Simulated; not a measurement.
# Which axis? Three views of Hg₂F₂

Hg₂F₂, tetragonal, space group I4/mmm (No. 139), with a = 3.679 Å and c = 10.881 Å. The picture shows the structure after relaxing cell and atoms with PBEsol.

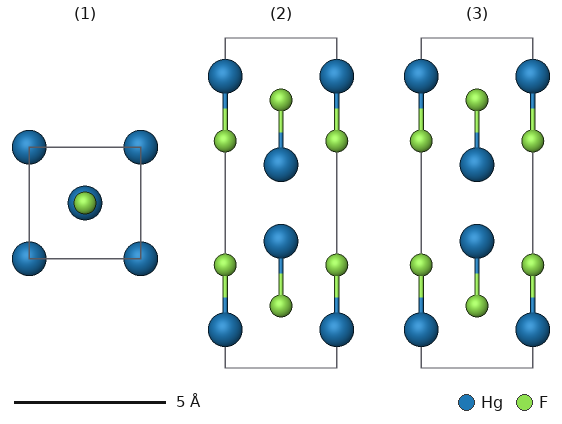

## Read from the plot

1. Which panel looks down c?

## Answers

1. Panel (1). Down c the outline of a tetragonal cell is a square, 3.68 Å on a side. The other two show rectangles of 3.68 by 10.88 Å.

Atoms that lie behind one another merge in such a view: the 20 balls drawn show at 12 places down a, 12 places down b and 5 places down c.

The structure is taken as given: this run doesn't tell whether it is the form that the compound takes at room conditions.

Measured cost: 35 s on 4 threads of Arm Neoverse N1, shared host (cell relaxation, PBEsol, HgF, 4 atoms, k-mesh 10×10×10, cutoff 420 eV).
